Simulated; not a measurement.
# Li_i (void) (+1) in a 54-atom cell of BP (F-43m), part 2 of 2

How does the lattice of BP (F-43m) respond to Li_i (void) at charge +1, and which states lie at the filling edge? The model is a cell of 54 host atoms with 1 Li put in.

Plane-wave PAW DFT, r2SCAN; relaxation and single points of a defect supercell at fixed charge in a uniform background.

So far: Starting point; Relaxation, r2SCAN.

### 3. Levels and charges at this geometry

Level of this step: plane-wave PAW DFT, r2SCAN; single point of a charged defect supercell on the structure relaxed with r2SCAN; PAW set soft_1.

This run also reports how far each state near the gap is spread.

qp1.point/input.yaml reads:

```yaml
crystal:
  checkpoint: "../qp1.relax.run"
  host: checkpoint
total_charge: 1
basis:
  ecutwfc: 500
  xc_grid: 2
hamiltonian:
  xc: r2scan
  pseudopotentials: { kind: paw, paw: { folder: soft_1 } }
kpoints:
  mp_grid: { grid: [2, 2, 2], shift: [0.5, 0.5, 0.5] }
scf:
  occupations: { method: fixed }
  max_iter: 100
output:
  forces: true
  eigenvalues: true
  charged_corrections:
    epsilon: 9.31
    static_epsilon: 9.42
    defect_position: [0.75, 0.083333, 0.75]
  eigenstates: { localisation: true }
  populations: true
  band_densities: [{ bands: [v1, v1] }, { bands: [c1, c1] }]
  write_density: true
  write_potential: true
  volumetric_format: npy
checkpoint:
  read: "../qp1.relax.run"
  write: "../qp1.point.run"
  compress: false
  write_wavefunctions: false
  write_every: 100000
```

The run is started by

```sh
$ dft run input.yaml --threads 4 --pin off --max-ram 7536MiB --backend cpu --events-out ev --progress --plain --runs-dir out
```

Numbers of over 12 decimals in the logs are rounded to 6 here.

The log of the run:

```text
[...]
crystal.checkpoint: the structure is that of <dir>, a `relax` run, at its step 5: its result, under r2scan at a charge of 1 e; 55 atoms read, 0 with a starting moment; crystal.structure_sha256 for this input is
[...]
Crystal: 55 atoms, lattice volume = 630.129 Å³
Basis set: ecut = 500 eV, 16049 PW (Γ), exchange–correlation on 144×144×144 points (8 copies of the dense FFT grid, shifted against one another)
Bands: 164, of which v1, the nominal top of the filled ones, is band 109 counted from 1 (108 counted from 0)
Symmetry: 1 space group operations
[...]
k-points: 4 of 8 (time reversal used)
[...]
SCF iter   1: F=—  HF=-24964.719034 eV  |F-HF|=—  |Δ(HF+E_count)|=         —  Δρ=1.39e-6  dr2=9.86e-9  dr2_τ=1.20e-10  ethr=1.43e-11  ⟨swp⟩=3.0  Hψ=1541  notcnv=0
[...]
SCF iter   2: F=-24964.719034 eV  HF=-24964.719034 eV  |F-HF|=1.79e-9  |Δ(HF+E_count)|=   2.93e-9  Δρ=8.71e-7  dr2=3.99e-9  dr2_τ=4.76e-11  ethr=4.52e-12  ⟨swp⟩=8.0  Hψ=2953  notcnv=0
SCF 1 converged in 2 iterations: F = -24964.719034 eV  dr2 = 3.99e-9
[...]
SCF converged after 2 iterations
Free energy (F): -24964.719034 eV
[...]
Internal energy: -24964.719034 eV  (E = F + TS)
E sigma→0 (E₀):  -24964.719034 eV
Fermi energy:    9.079294 eV
[...]
--- Forces (eV/Å), atoms counted from 1 ---
  atom   1  B     -0.00269402    -0.00186980    -0.00162021
  atom   2  P      0.00026926     0.00032461    -0.00042644
  [... 2 atoms left out ...]
  atom   5  B     -0.00546948     0.00044824     0.00132332
  [... 18 atoms left out ...]
  atom  24  P     -0.00091058     0.00126143     0.00044744
  [... 11 atoms left out ...]
  atom  36  P      0.00335937     0.00329802     0.00445933
  atom  37  B      0.00240316     0.00517620    -0.00567859
  [... 2 atoms left out ...]
  atom  40  P      0.00437726     0.00058345    -0.00436563
  atom  41  B     -0.00412835    -0.00127975     0.00024104
  [... 5 atoms left out ...]
  atom  47  B      0.00019030    -0.00624776     0.00498263
  [... 4 atoms left out ...]
  atom  52  P      0.00682158     0.00256703     0.00095926
  [... 1 atom left out ...]
  atom  54  P      0.00334473    -0.00216564     0.00022081
  atom  55  Li    -0.01230775    -0.00366678     0.00029396
  max |Σ_I F_I| component: 2.67e-3 eV/Å
--- Charged-cell corrections in eV (Makov–Payne, q = +1.000 e, ε = 9.310 of the electrons, 9.420 with the ions) ---
[...]
E_corr1          = +0.260537  (monopole, q²α_M/2εL)
  F Makov-Payne    = n/a  (the rows are of the electrons' constant alone; dft place-levels tells what screens the charge)
[...]
--- Band table (eV) ---
[...]
[... further k-points left out ...]
--- Löwdin populations: 55 sites ---
  site symbol       q [e]
     0      B      3.6261
     1      P      4.2824
  [... 2 atoms left out ...]
     4      B      3.6805
  [... 18 atoms left out ...]
    23      P      4.3321
  [... 11 atoms left out ...]
    35      P      4.3320
    36      B      3.6806
  [... 2 atoms left out ...]
    39      P      4.3320
    40      B      3.6802
  [... 5 atoms left out ...]
    46      B      3.6805
  [... 4 atoms left out ...]
    51      P      4.3320
  [... 1 atom left out ...]
    53      P      4.3321
    54     Li      2.2183
  spilling = 0.008190 (of n_electrons = 218.000000)
--- Band densities, each state counted as filled ---
  window                                       electrons  max residual (eV)  cut levels
  bands: [v1, v1]                               2.000000             3.5e-9           1
  bands: [c1, c1]                               2.000000             2.0e-5           1
```

Elapsed: 28 s, on 4 threads of Arm Neoverse V1, shared host; peak memory 2.6 GiB; 1.8 min of CPU time.

States next to the filling edge at the first k-point, on the run's own zero (eigenstates.tsv). The participation number counts the atoms that a state is spread over, of 55; bands count from 0.

```csv
spin,band,energy (eV),occupation,participation,largest share on,share
both,103,7.780,2.00,46.7,P4,0.03
both,104,8.117,2.00,53.8,B33,0.02
both,105,8.118,2.00,53.8,B33,0.02
both,106,8.301,2.00,53.4,B33,0.02
both,107,9.079,2.00,53.6,B31,0.02
both,108,9.079,2.00,53.6,B15,0.02
both,109,11.095,0.00,53.7,P40,0.03
both,110,11.095,0.00,53.7,P54,0.03
both,111,11.148,0.00,53.8,P22,0.03
both,112,11.437,0.00,49.8,B5,0.03
both,113,11.437,0.00,49.8,B47,0.03
```

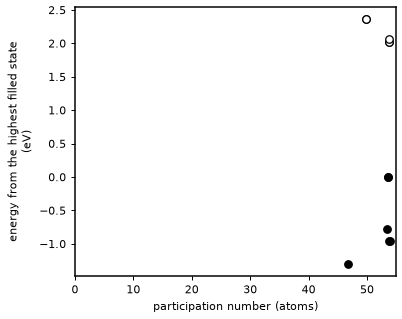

States next to the filling edge at the first k-point: energy against spread. Filled marks are occupied, open marks empty.

Under r2SCAN at the first k-point of a 2×2×2 shifted mesh, the highest filled state is spread over 54 of 55 atoms, and the lowest empty one, 2.02 eV above it, is spread over 54 of 55 atoms.

Löwdin populations of the atoms near the centre, and their excess over far atoms of the same element, which can also hold differences between inequivalent host sites (the log counts sites from 0):

```
atom  distance from the centre (Å)  electrons  excess
Li55                          0.00      2.218       -
 B37                          2.01      3.681   0.054
  B5                          2.01      3.680   0.054
 B47                          2.01      3.681   0.054
 B41                          2.02      3.680   0.054
 P54                          2.32      4.332   0.052
 P24                          2.32      4.332   0.052
 P36                          2.32      4.332   0.052
```

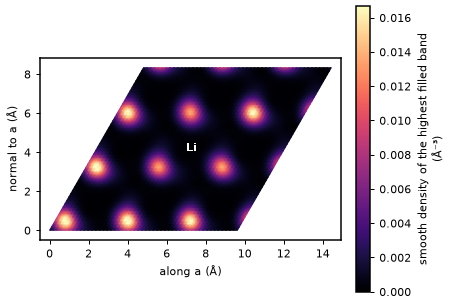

Smooth density of the highest filled band in the ac plane at fractional y = 0.083, through the centre, with atoms of Li within 0.45 Å of it.

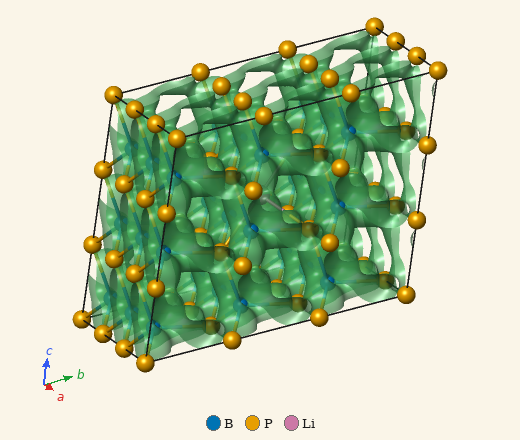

Surface of smooth density of the highest filled band = 0.0047 Å⁻³, which holds about 70 % of the integral of its size. Bonds to atoms that aren't drawn are left out.

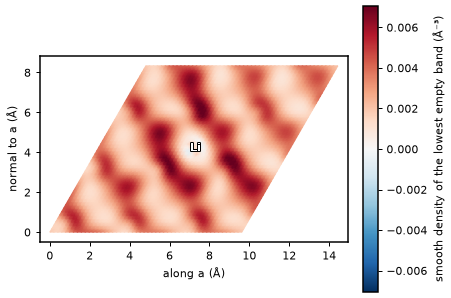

Smooth density of the lowest empty band in the ac plane at fractional y = 0.083, through the centre, with atoms of Li within 0.45 Å of it.

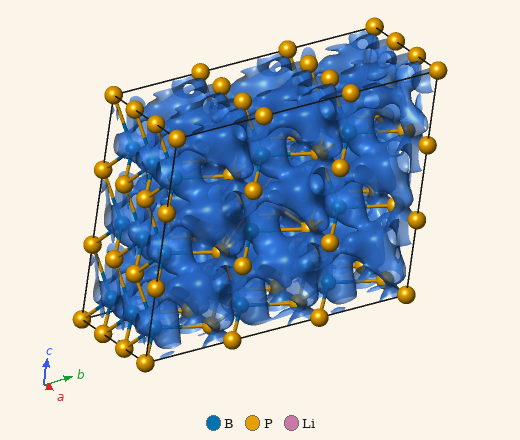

Surface of smooth density of the lowest empty band = 0.0039 Å⁻³, which holds about 50 % of the integral of its size. Bonds to atoms that aren't drawn are left out.

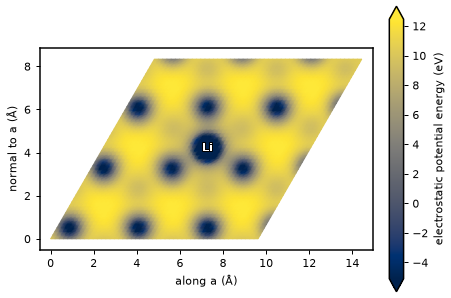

Electrostatic potential energy in the ac plane at fractional y = 0.083, through the centre, with atoms of Li within 0.45 Å of it. With pseudopotentials it is smooth inside the atoms' cores, unlike the true potential.

From the caveats of place-levels on the r2SCAN run of this state at a 2×2×2 shifted mesh, each cut to its opening words:

- charge +1: it parts from the run at its places by a charge that spreads by about 3.2 Å along one vector (1.4 Å or more is wide), by its potential at epsilon 9.31, taken [...]

### 4. Results

```json
{
  "charge": "+1",
  "total moment": "none, the run has no spin polarisation",
  "energy gained in the first finished relaxation of this state as set up": "1.86 eV, from the start as set up",
  "largest displacement from the places given at the start": "0.05 Å",
  "neighbours of Li55": "B 2.01, B 2.01, B 2.01, B 2.01, P 2.32, P 2.32, P 2.32, P 2.32, P 2.32, P 2.32 Å",
  "highest filled state at the first k-point": "spread over 54 of 55 atoms",
  "lowest empty state at the first k-point": "2.02 eV above it, spread over 54 of 55 atoms"
}
```

At charge +1 the cell relaxes by 1.86 eV from its start (a figure that depends in part on that start) in its first finished relaxation; after the last one (r2SCAN) atoms stand up to 0.05 Å from the places given at the start; at the first k-point the highest filled state is spread over 54 of 55 atoms and the lowest empty one lies 2.02 eV above it. place-levels (r2SCAN) holds charge +1 at 0 μB, and puts (+1/0) at 1.42 eV above the valence top, with a gap of 1.41 eV. The energy fell by 1.859 eV from the randomly displaced start; against the sites as typed, P24 ends farthest off, by 0.05 Å, once the mean shift is taken out. Against a neutral run at the same places, place-levels reads the difference in charge as wide (3.16 Å where it is widest against the cell, wide from 1.36 Å); the carrier so read can be that of either run. Keep in mind: r2SCAN makes the gap too small and tends to spread out bound carriers.

[Logs are printed without paths, hosts, clocks, repeated set-up lines and the standing remarks that a program may print on its own settings, such as how far it seeks lower states.]

[Hosts, paths, dates, database ids (printed as entryN), source tags and the programs' standing remarks are cut or masked in the printed files.]

[A defect's name tells the site on which it was built; relaxed atoms can leave that site.]

[For some hosts the program warned that the k-mesh of the response run may be too coarse for force constants and the static dielectric constant; such warnings are not shown here.]
